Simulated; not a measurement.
# Collinear magnetic orders of LaNiO3

Does LaNiO3 prefer parallel or opposed moments?

Calculated with an electronic-structure code; PBE with U = 6 eV on Ni d; plane-wave spin-polarised DFT, collinear, PAW, self-consistent single point; PAW set soft_1.

## (1) Set-up

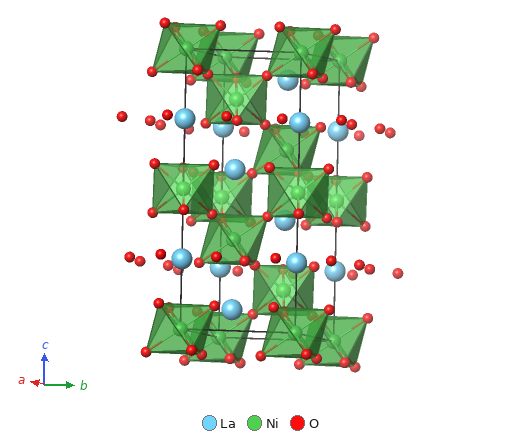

The cell as given, from a free direction (lanthanum blue, nickel green, oxygen red). This picture shows the conventional cell, with its axes. Some periodic images of atoms are drawn too.

As a file:

```cif
data_structure
_symmetry_space_group_name_H-M 'R-3c:H'
_symmetry_Int_Tables_number 167
_cell_length_a 5.4536
_cell_length_b 5.4536
_cell_length_c 13.1062
_cell_angle_alpha 90.000
_cell_angle_beta 90.000
_cell_angle_gamma 120.000
_cell_volume 337.58
loop_
_atom_site_label
_atom_site_type_symbol
_atom_site_symmetry_multiplicity
_atom_site_Wyckoff_symbol
_atom_site_fract_x
_atom_site_fract_y
_atom_site_fract_z
_atom_site_occupancy
La1 La 6 a 0.33333 0.66667 0.91667 1
Ni1 Ni 6 b 0.00000 0.00000 0.00000 1
O1 O 18 e 0.54670 0.00000 0.25000 1
```

## (2) Run 1 (ferro ++)

A self-consistent run from these starting moments shows which magnetic state they lead to.

All moments start parallel, the simplest order.

The input, input.yaml:

```yaml
crystal:
  lattice:
    - [2.7268, 1.574318714, 4.3687333333]
    - [-2.7268, 1.574318714, 4.3687333333]
    - [0.0, -3.1486374281, 4.3687333333]
  atoms:
    - { symbol: La, position: [0.25, 0.25, 0.25] }
    - { symbol: La, position: [0.75, 0.75, 0.75] }
    - { symbol: Ni, position: [0.0, 0.0, 0.0], spin: 2.0 }
    - { symbol: Ni, position: [0.5, 0.5, 0.5], spin: 2.0 }
    - { symbol: O, position: [0.7967, 0.7033, 0.25] }
    - { symbol: O, position: [0.25, 0.7967, 0.7033] }
    - { symbol: O, position: [0.7033, 0.25, 0.7967] }
    - { symbol: O, position: [0.2033, 0.2967, 0.75] }
    - { symbol: O, position: [0.75, 0.2033, 0.2967] }
    - { symbol: O, position: [0.2967, 0.75, 0.2033] }
magnetization:
  spin_polarized: true
kpoints:
  mp_grid: { grid: [6, 6, 6] }
hamiltonian:
  xc: pbe
  hubbard:
    sites: [{ species: Ni, l: d, u_eff: 6.0 }]
    projectors: ortho-atomic
  pseudopotentials: { kind: paw, paw: { folder: soft_1 } }
scf:
  occupations: { method: fermi_dirac, width: 0.05 }
checkpoint:
  write: ground.run
  compress: false
  write_wavefunctions: false
  write_every: 100000
```

Started as:

```bash
$ dft run input.yaml --threads 4 --pin off --max-ram 15360MiB --backend cpu --events-out ev --progress --plain --runs-dir out
```

Numbers of over 12 decimals in the logs are rounded to 6 here.

The log of the run:

```text
Engine: dft, aarch64-unknown-linux-gnu
Pseudopotentials: kind: paw
Pseudopotential: La, paw, valence charge 11, recommended cutoff 420 eV (normal), soft_1/La.paw
Pseudopotential: Ni, paw, valence charge 18, recommended cutoff 420 eV (normal), soft_1/Ni.paw
Pseudopotential: O, paw, valence charge 6, recommended cutoff 420 eV (normal), soft_1/O.paw
Functional definition: PBE
  parameter kappa = 0.804
  parameter beta = 0.066725
  exchange = pbe_x(kappa = kappa, mu = beta*pi^2/3)
  correlation = pbe_c(beta = beta)
Crystal: 10 atoms, lattice volume = 112.526 Å³
Basis set: ecut = 420 eV, 2175 PW (Γ)
Bands: 59, of which v1, the nominal top of the filled ones, is band 47 counted from 1 (46 counted from 0)
Symmetry: 12 space group operations
Space group: R-3c (ITA 167), of the structure as read, at distance tolerance 4.8e-5 Å
Magnetic group: BNS 167.103 (UNI 1333), of the structure as read, at distance tolerance 4.8e-5 Å
k-points: 32 of 216
Non-local potential: La, projectors of the file, l = 0: 3, l = 1: 2, l = 2: 2, l = 3: 3
Non-local potential: Ni, projectors of the file, l = 0: 3, l = 1: 2, l = 2: 3, l = 3: 1
Non-local potential: O, projectors of the file, l = 0: 2, l = 1: 2, l = 2: 1
PAW form: soft (Blöchl's): semilocal exchange-correlation on the pseudo side does not see the compensation charge
PAW one-centre angular grid: La, 590 points (default); XC on 64 Gauss nodes
PAW one-centre angular grid: Ni, 590 points (default); XC on 64 Gauss nodes
PAW one-centre angular grid: O, 110 points (default); XC on 64 Gauss nodes
Initial density: superposition of atomic densities (chi_scale 0.1, normalization cell, long waves kept (reshape's long-wave potential 0.00 eV rms))
Starting moments: Σ|m| = 4 μB on 2 of 10 sites
Initial wavefunctions: pseudopotential atomic-orbital guess
Functional: x = pbe(κ = 0.804, μ = 0.219515), c = pbe(β = 0.066725)
SCF iter   1: F=—  HF=-27586.445470 eV  |F-HF|=—  |Δ(HF+E_count)|=         —  Δρ=1.89e-1 (↑5.52e-2 ↓1.89e-1)  dr2=3.82e1  dr2_m=7.94e0  M=1.079 μB ∫|m|=1.194 μB  β_m=0.30  ethr=3.10e-3  ⟨swp⟩=3.5  Hψ=13060  notcnv=0
preconditioner: auto → Kerker (q_TF=auto, 2.648 Å⁻¹)  [metal: Δε(μ)=0.006 eV  Ē_g=9.961 eV  σ=0.050 eV  W_gap=0.03  n_scr=26 (ndim 8)  ℏωp=30.1 eV  f_vac=0.000  D(μ)=4.08/eV (n_scr^D=26)]
spin=Collinear: Kerker preconditioning applied to the charge; magnetization (m = ρ↑ − ρ↓) channel mixes plain (no charge-response kernel on spin).
SCF iter   2: F=—  HF=-27584.008646 eV  |F-HF|=—  |Δ(HF+E_count)|=    2.44e0  Δρ=5.37e-2 (↑5.37e-2 ↓3.94e-2)  dr2=3.61e0  dr2_m=4.06e-1  M=2.329 μB ∫|m|=2.564 μB  β_m=0.30  ethr=3.10e-3  ⟨swp⟩=3.5  Hψ=8933  notcnv=0  defer=166
SCF iter   3: F=—  HF=-27584.813879 eV  |F-HF|=—  |Δ(HF+E_count)|=   8.05e-1  Δρ=3.04e-2 (↑3.04e-2 ↓2.88e-2)  dr2=8.63e-1  dr2_m=3.99e-1  M=2.000 μB ∫|m|=2.444 μB  β_m=0.30  ethr=3.10e-3  ⟨swp⟩=3.0  Hψ=6430  notcnv=0  defer=215
SCF iter   4: F=—  HF=-27585.731832 eV  |F-HF|=—  |Δ(HF+E_count)|=   9.18e-1  Δρ=1.90e-2 (↑9.67e-3 ↓1.90e-2)  dr2=1.74e-1  dr2_m=1.59e-1  M=2.000 μB ∫|m|=2.516 μB  β_m=1.00  ethr=9.18e-4  ⟨swp⟩=3.2  Hψ=8230  notcnv=0  defer=252
SCF iter   5: F=—  HF=-27586.089510 eV  |F-HF|=—  |Δ(HF+E_count)|=   3.58e-1  Δρ=1.29e-2 (↑4.38e-3 ↓1.29e-2)  dr2=2.86e-1  dr2_m=2.37e-2  M=2.000 μB ∫|m|=2.722 μB  β_m=1.00  ethr=1.85e-4  ⟨swp⟩=3.4  Hψ=7577  notcnv=0  defer=262
SCF iter   6: F=—  HF=-27586.314245 eV  |F-HF|=—  |Δ(HF+E_count)|=   2.25e-1  Δρ=3.45e-3 (↑3.35e-3 ↓3.45e-3)  dr2=3.20e-2  dr2_m=3.96e-3  M=2.000 μB ∫|m|=2.811 μB  β_m=1.00  ethr=1.85e-4  ⟨swp⟩=2.5  Hψ=5973  notcnv=0  defer=262
SCF iter   7: F=—  HF=-27586.459590 eV  |F-HF|=—  |Δ(HF+E_count)|=   1.45e-1  Δρ=8.18e-3 (↑8.18e-3 ↓6.20e-3)  dr2=1.33e-1  dr2_m=1.09e-3  M=2.000 μB ∫|m|=2.852 μB  β_m=0.30  ethr=3.41e-5  ⟨swp⟩=2.0  Hψ=7282  notcnv=0  defer=324
Mixer restart at iter 7: flushing history
spin-set hold released at iteration 7 (site moments contracting): the magnetisation degrees of freedom join the quasi-Newton model from the next iteration; the mixer history was flushed
SCF iter   8: F=—  HF=-27586.517896 eV  |F-HF|=—  |Δ(HF+E_count)|=   5.83e-2  Δρ=2.57e-3 (↑2.42e-3 ↓2.57e-3)  dr2=1.76e-3  dr2_m=5.73e-3  M=2.000 μB ∫|m|=2.937 μB  β_m=0.42  ethr=3.41e-5  ⟨swp⟩=2.6  Hψ=7224  notcnv=0  defer=324
SCF iter   9: F=—  HF=-27586.582233 eV  |F-HF|=—  |Δ(HF+E_count)|=   6.43e-2  Δρ=3.29e-3 (↑2.96e-3 ↓3.29e-3)  dr2=2.36e-3  dr2_m=9.50e-3  M=2.000 μB ∫|m|=3.016 μB  β_m=0.47  ethr=1.88e-6  ⟨swp⟩=2.5  Hψ=6715  notcnv=0  defer=324
[...]
Mixer restart at iter 19: flushing history
SCF iter  20: F=—  HF=-27586.649436 eV  |F-HF|=—  |Δ(HF+E_count)|=         —  Δρ=2.80e-5 (↑2.80e-5 ↓1.91e-5)  dr2=2.36e-6  dr2_m=5.23e-8  M=2.000 μB ∫|m|=3.328 μB  β_m=0.89  ethr=1.69e-9  ⟨swp⟩=4.9  Hψ=11066  notcnv=0  defer=179
SCF iter  21: F=—  HF=-27586.649436 eV  |F-HF|=—  |Δ(HF+E_count)|=   9.76e-8  Δρ=2.17e-5 (↑1.78e-5 ↓2.17e-5)  dr2=9.52e-7  dr2_m=1.66e-8  M=2.000 μB ∫|m|=3.328 μB  β_m=0.81  ethr=1.69e-9  ⟨swp⟩=2.0  Hψ=7305  notcnv=0  defer=179
SCF iter  22: F=—  HF=-27586.649436 eV  |F-HF|=—  |Δ(HF+E_count)|=   2.11e-8  Δρ=1.81e-5 (↑1.81e-5 ↓1.39e-5)  dr2=8.76e-7  dr2_m=1.38e-8  M=2.000 μB ∫|m|=3.328 μB  β_m=0.71  ethr=1.01e-9  ⟨swp⟩=2.1  Hψ=6437  notcnv=0  defer=179
SCF iter  23: F=-27586.649436 eV  HF=-27586.649436 eV  |F-HF|=8.47e-9  |Δ(HF+E_count)|=   5.24e-8  Δρ=7.85e-6 (↑3.86e-6 ↓7.85e-6)  dr2=8.15e-8  dr2_m=7.40e-9  M=2.000 μB ∫|m|=3.328 μB  ethr=1.06e-10  ⟨swp⟩=2.0  Hψ=11104  notcnv=0
SCF 1 converged in 23 iterations: F = -27586.649436 eV  dr2 = 8.15e-8
  greatest PAW one-centre occupation: 1.001 electrons in one spin orbital (limit 2), on the Ni atom at site 3 (counted from 0), in its partial waves of l = 1
Symmetry: 4 space group operations
k-points: 68 of 216
Initial density: read from a saved state, or passed on in memory by an earlier SCF of this step, an earlier step, the calling program or the single point that the run made first
Starting moments: Σ|m| = 4 μB on 2 of 10 sites; this step starts from the density that it was given
Initial wavefunctions: those read from a saved state, or passed on in memory by an earlier step or the calling program
iter 1 solved again at ethr=8.67e-11 eV; its pass at ethr=1.06e-6 eV (dr2=8.15e-8 eV) is discarded
SCF iter   1: F=—  HF=-27586.649436 eV  |F-HF|=—  |Δ(HF+E_count)|=         —  Δρ=7.85e-6 (↑3.86e-6 ↓7.85e-6)  dr2=8.16e-8  dr2_m=7.39e-9  M=2.000 μB ∫|m|=3.328 μB  ethr=8.67e-11  ⟨swp⟩=1.0  Hψ=38232  notcnv=0
preconditioner: auto → Kerker (q_TF=auto, 2.648 Å⁻¹)  [metal: Δε(μ)=0.034 eV  Ē_g=12.383 eV  σ=0.050 eV  W_gap=0.17  n_scr=26 (ndim 8)  ℏωp=30.9 eV  f_vac=0.000  D(μ)=1.21/eV (n_scr^D=0)]
spin=Collinear: Kerker preconditioning applied to the charge; magnetization (m = ρ↑ − ρ↓) channel mixes plain (no charge-response kernel on spin).
SCF iter   2: F=—  HF=-27586.633721 eV  |F-HF|=—  |Δ(HF+E_count)|=   1.57e-2  Δρ=1.94e-3 (↑1.38e-3 ↓1.94e-3)  dr2=7.84e-3  dr2_m=2.52e-4  M=2.000 μB ∫|m|=3.331 μB  ethr=1.06e-6  ⟨swp⟩=1.4  Hψ=29932  notcnv=0
SCF iter   3: F=—  HF=-27586.649423 eV  |F-HF|=—  |Δ(HF+E_count)|=   1.57e-2  Δρ=8.34e-5 (↑2.76e-5 ↓8.34e-5)  dr2=8.68e-6  dr2_m=9.14e-7  M=2.000 μB ∫|m|=3.329 μB  ethr=1.06e-6  ⟨swp⟩=1.0  Hψ=17059  notcnv=0
SCF iter   4: F=-27586.649436 eV  HF=-27586.649436 eV  |F-HF|=6.77e-10  |Δ(HF+E_count)|=   1.39e-5  Δρ=9.17e-7 (↑4.87e-7 ↓9.17e-7)  dr2=1.46e-9  dr2_m=2.32e-10  M=2.000 μB ∫|m|=3.328 μB  ethr=1.06e-10  ⟨swp⟩=2.0  Hψ=18523  notcnv=0
SCF 2 converged in 4 iterations: F = -27586.649436 eV  dr2 = 1.46e-9
an SCF along what the orbitals of the run's state read of its open shells (or to have them read: on a GPU, or by another smearing), with 8 of the crystal's symmetry operations given up (68 k-points in place of 32), reached no lower state that the run goes on to. This is no proof of a minimum
SCF converged after 23 iterations
Magnetization: 2.0000 μB (48.0000 up, 46.0000 down)
Absolute magnetization: 3.3234 μB (∫|ρ↑−ρ↓|, with the PAW one-centre terms)
Spin contamination: 0.4628 ħ² per cell (⟨S²⟩ above its minimum at these occupations)
Per-site moments (μB) at R_I (Å): [(0.00371671, 1.019748), (0.00371671, 1.019748), (1.254289, 0.797332), (1.254289, 0.797332), (-0.099647, 0.797332), (-0.099647, 0.797332), (-0.099647, 0.797332), (-0.099647, 0.797332), (-0.099647, 0.797332), (-0.099647, 0.797332)]
Free energy (F): -27586.649436 eV
Harris-Foulkes:  -27586.649436 eV  (|F-HF|=8.47e-9)
Internal energy: -27586.639509 eV  (E = F + TS)
E sigma→0 (E₀):  -27586.644472 eV
Entropy (-TS):   -0.009927 eV (-0.993 meV/atom)
Fermi energy:    12.726571 eV
--- Per-component energies (eV) ---
  E_band       = -659.683492
  E_kinetic    = 2052.737623
  E_local      = -10070.186594  (includes V_loc(G=0)·N_el)
  E_nonlocal   = 256.740258
  E_hartree    = 4928.143842
  E_xc         = -943.103018
  E_vxc        = -1132.314002  (∫ρ·V_xc dr)
  E_hubbard    = 3.631641  (on-site DFT+U / exact-exchange correction)
  E_vhub       = -42.505011  (the Hubbard potential's part of the band-sum identity)
  E_paw        = -15111.493996  (= ΣΔE_a)
  E_vpaw       = -1580.466884  (= ΣTr[D̂ρ^β])
  E_aug_tail   = 0.006337  (compensation charges beyond the density's cutoff)
  E_ewald      = -8703.115601
  E_smearing   = -0.009927  (= −TS)
  E_closure    = 0.000000  (closes the sum)
  Σ components = -27586.649436   (vs F -27586.649436, Δ=0.00e0)
Occupation matrices written to <dir>
```

It took 80 s on 4 threads of Arm Neoverse V1, shared host; peak memory 2.7 GiB; 4.8 min of CPU time.

Site moment by atom:

```csv
atom,site moment (μB)
La1,0.00
La2,0.00
Ni3,1.25
Ni4,1.25
O5,-0.10
O6,-0.10
O7,-0.10
O8,-0.10
O9,-0.10
O10,-0.10
```

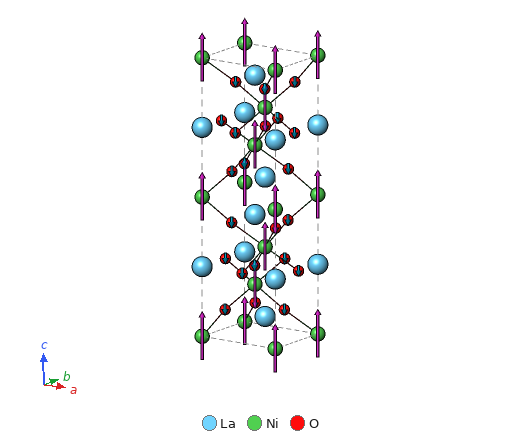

Site moment as arrows, the longest 1.25 μB. Up and down stand for the sign. Arrows give size and sign along the axis of quantisation, drawn up and down the page. Each arrow also spans its atom, so small moments look longer than they are. The two directions have two colours. Bonds to atoms that aren't drawn are left out. Some periodic images of atoms are drawn too.

The run ends ferromagnetic, with moments up to 1.25 μB.

## (3) Run 2 (antiferro +−)

Opposed moments come next; the k mesh has the same density, so that energies compare.

To compare like with like, the orbital state of the lowest run so far is carried over.

Changes to input.yaml since step 2:

```diff
@@ -9,3 +9,3 @@
     - { symbol: Ni, position: [0.0, 0.0, 0.0], spin: 2.0 }
-    - { symbol: Ni, position: [0.5, 0.5, 0.5], spin: 2.0 }
+    - { symbol: Ni, position: [0.5, 0.5, 0.5], spin: -2.0 }
     - { symbol: O, position: [0.7967, 0.7033, 0.25] }
@@ -23,3 +23,34 @@
   hubbard:
-    sites: [{ species: Ni, l: d, u_eff: 6.0 }]
+    occupation_matrices:
+      a2_more:
+        matrix:
+          - [0.9963, 0.0, 0.0, 0.0, 0.0]
+          - [0.0, 0.9298, 0.0, 0.0273, -0.0412]
+          - [0.0, 0.0, 0.9298, -0.0412, -0.0273]
+          - [0.0, 0.0273, -0.0412, 0.9604, 0.0]
+          - [0.0, -0.0412, -0.0273, 0.0, 0.9604]
+      a2_less:
+        matrix:
+          - [0.9952, 0.0, 0.0, 0.0, 0.0]
+          - [0.0, 0.5152, 0.0, 0.115, -0.3261]
+          - [0.0, 0.0, 0.5152, -0.3261, -0.115]
+          - [0.0, 0.115, -0.3261, 0.7462, 0.0]
+          - [0.0, -0.3261, -0.115, 0.0, 0.7462]
+      a3_more:
+        matrix:
+          - [0.9963, 0.0, 0.0, 0.0, 0.0]
+          - [0.0, 0.9298, 0.0, -0.0273, -0.0412]
+          - [0.0, 0.0, 0.9298, -0.0412, 0.0273]
+          - [0.0, -0.0273, -0.0412, 0.9604, 0.0]
+          - [0.0, -0.0412, 0.0273, 0.0, 0.9604]
+      a3_less:
+        matrix:
+          - [0.9952, 0.0, 0.0, 0.0, 0.0]
+          - [0.0, 0.5152, 0.0, -0.115, -0.3261]
+          - [0.0, 0.0, 0.5152, -0.3261, 0.115]
+          - [0.0, -0.115, -0.3261, 0.7462, 0.0]
+          - [0.0, -0.3261, 0.115, 0.0, 0.7462]
+    sites:
+      - { site: 2, l: d, u_eff: 6.0, starting_ns: [{ spin: up, occupation_matrix: a2_more }, { spin: down, occupation_matrix: a2_less }] }
+      - { site: 3, l: d, u_eff: 6.0, starting_ns: [{ spin: up, occupation_matrix: a3_less }, { spin: down, occupation_matrix: a3_more }] }
     projectors: ortho-atomic
@@ -28,2 +59,3 @@
   occupations: { method: fermi_dirac, width: 0.05 }
+  lower_state_search: "off"
 checkpoint:
```

The log of the run:

```text
[...]
Crystal: 10 atoms, lattice volume = 112.526 Å³
Basis set: ecut = 420 eV, 2175 PW (Γ)
Bands: 59, of which v1, the nominal top of the filled ones, is band 47 counted from 1 (46 counted from 0)
Symmetry: 6 space group operations
[...]
k-points: 40 of 216
[...]
Starting moments: Σ|m| = 4 μB on 2 of 10 sites
Starting magnetic order: altermagnet, g-wave, bulk spin-momentum locking; spin-degenerate planes through Γ normal to [0 1 -1], [1 -1 0], [1 0 -1] of the run's lattice
[...]
SCF iter   1: F=—  HF=-27587.735276 eV  |F-HF|=—  |Δ(HF+E_count)|=         —  Δρ=1.00e-1 (↑1.00e-1 ↓1.00e-1)  dr2=2.17e1  dr2_m=3.36e0  M=0.000 μB ∫|m|=2.084 μB  β_m=0.30  ethr=3.10e-3  ⟨swp⟩=3.9  Hψ=16117  notcnv=0
[...]
SCF iter  15: F=—  HF=-27585.762635 eV  |F-HF|=—  |Δ(HF+E_count)|=   2.91e-4  Δρ=6.52e-4 (↑6.52e-4 ↓6.52e-4)  dr2=5.71e-6  dr2_m=4.36e-4  M=-0.000 μB ∫|m|=2.408 μB  β_m=0.30  ethr=2.80e-9  ⟨swp⟩=2.1  Hψ=8164  notcnv=0  defer=424
[...]
spin-set hold released at iteration 15 (site moments' squared step at or under half its running peak, from the soft ceiling on): the magnetisation degrees of freedom join the quasi-Newton model from the next iteration; the mixer history was flushed
SCF iter  16: F=—  HF=-27585.762861 eV  |F-HF|=—  |Δ(HF+E_count)|=   2.26e-4  Δρ=5.88e-4 (↑5.88e-4 ↓5.88e-4)  dr2=1.15e-5  dr2_m=3.51e-4  M=-0.000 μB ∫|m|=2.405 μB  β_m=0.32  ethr=2.80e-9  ⟨swp⟩=2.0  Hψ=8132  notcnv=0  defer=424
[...]
SCF iter  27: F=-27585.764053 eV  HF=-27585.764053 eV  |F-HF|=2.87e-9  |Δ(HF+E_count)|=   7.24e-8  Δρ=1.44e-6 (↑1.23e-6 ↓1.44e-6)  dr2=5.76e-9  dr2_m=1.61e-10  M=-0.000 μB ∫|m|=2.381 μB  ethr=2.43e-11  ⟨swp⟩=1.1  Hψ=13180  notcnv=0
SCF 1 converged in 27 iterations: F = -27585.764053 eV  dr2 = 5.76e-9
[...]
SCF converged after 27 iterations
an eigenvalue changed by more than its tolerance at an iteration that met the thresholds in force, so the SCF went on 2 times, its first undamped step at iteration 25: the last check found none over its tolerance
Magnetization: -0.0000 μB (47.0000 up, 47.0000 down)
Absolute magnetization: 2.3786 μB (∫|ρ↑−ρ↓|, with the PAW one-centre terms)
[...]
Per-site moments (μB) at R_I (Å): [(-4.870588659876347e-8, 1.019748), (-4.870588638730646e-8, 1.019748), (1.066363, 0.797332), (-1.066367, 0.797332), (-1.1691863077439132e-6, 0.797332), (-1.169186307836307e-6, 0.797332), (-1.1691863078414332e-6, 0.797332), (-1.1691863077376223e-6, 0.797332), (-1.1691863080361307e-6, 0.797332), (-1.1691863078232766e-6, 0.797332)]
Free energy (F): -27585.764053 eV
[...]
Internal energy: -27585.737441 eV  (E = F + TS)
E sigma→0 (E₀):  -27585.750747 eV
Entropy (-TS):   -0.026612 eV (-2.661 meV/atom)
Fermi energy:    12.532223 eV
[...]
--- Specified on-site occupations, and those of the state reported ---
  electrons in the specified blocks: 16.5894 specified, 16.7502 found
  site 3 (l=d) ↑: largest change of an orbital's occupation 0.0841; electrons 3.5180 specified, 3.6601 found; spectral distance 0.1041
  site 2 (l=d) ↓: largest change of an orbital's occupation 0.0841; electrons 3.5180 specified, 3.6601 found; spectral distance 0.1041
[...]
Occupation matrices written to <dir>
```

It took 27 s on 4 threads; peak memory 0.85 GiB.

Site moment by atom:

```
atom  site moment (μB)
 La1              0.00
 La2              0.00
 Ni3              1.07
 Ni4             -1.07
  O5              0.00
  O6              0.00
  O7              0.00
  O8              0.00
  O9              0.00
 O10              0.00
```

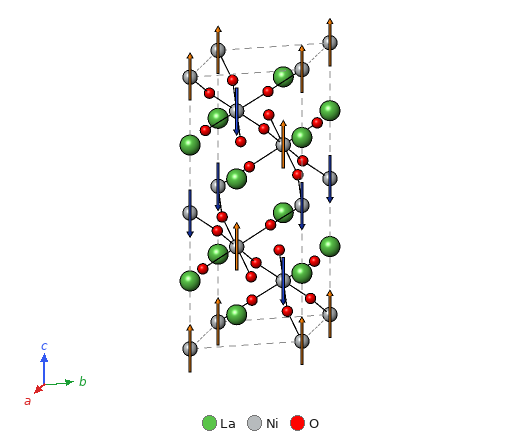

Site moment as arrows, the longest 1.07 μB. Up and down stand for the sign. Arrows give size and sign along the axis of quantisation, drawn up and down the page. The two directions have two colours. Bonds to atoms that aren't drawn are left out. Some periodic images of atoms are drawn too.

The run ends antiferromagnetic, with moments up to 1.07 μB, 88.5 meV an atom above the first run in free energy.

## (4) Ranking

Lowest of the starts tried; no proof of the ground state. Ranking, by row:

| typed order | final state | order kept | energy over the lowest (meV an atom) | energy (meV a magnetic atom) | largest moment (μB) | net moment (μB a cell) | atoms |
| --- | --- | --- | --- | --- | --- | --- | --- |
| ferro ++ | ferromagnetic | yes | 0 | 0 | 1.254 | 2 | 10 |
| antiferro +- | antiferromagnetic | yes | 88.54 | 442.7 | 1.066 | 0 | 10 |

## (5) What came out

| Quantity | Value |
| --- | --- |
| lowest state found | ferromagnetic (typed ferro ++) |
| largest site moment in that state | 1.25 μB |
| net moment a cell in that state | 2 μB |
| next state | antiferromagnetic, 443 meV a magnetic atom higher |

Of the runs that finished, the ferromagnetic state from the start «ferro ++» lies lowest, with moments up to 1.25 μB, 443 meV a magnetic atom below the next, an antiferromagnetic state. The moment on Ni3 and its copies runs from 1.07 to 1.25 μB over the orders, a modest change.

**Limits.** Only free energies at a smearing of 0.05 eV are compared; with states at the Fermi level the differences shift at zero width. Only 2 distinct end states were reached, which is no proof of the ground state: further patterns and wavevectors are not in the ranking. The cell is a database entry; whether it is the phase that this substance takes at low temperature was not checked, so the results belong to this structure alone. This state has no gap, for one spin at least. Whether the real crystal is a metal was not checked: correlation or a distortion that this level or cell lacks can open a gap in such compounds, and a U can create order in a metal.

[Logs and program files are shortened in this print: banners, set-up blocks, solver, clock and traceback lines can be left out without a mark of their own.]

[Logs are printed without paths, hosts, clocks, repeated set-up lines and the standing remarks that a program may print on its own settings, such as how far it seeks lower states.]

[Hosts, paths, dates, database ids (printed as entryN), source tags and the programs' standing remarks are cut or masked in the printed files.]

[Where a cell is said to come from a database of computed structures, the database is the Materials Project.]
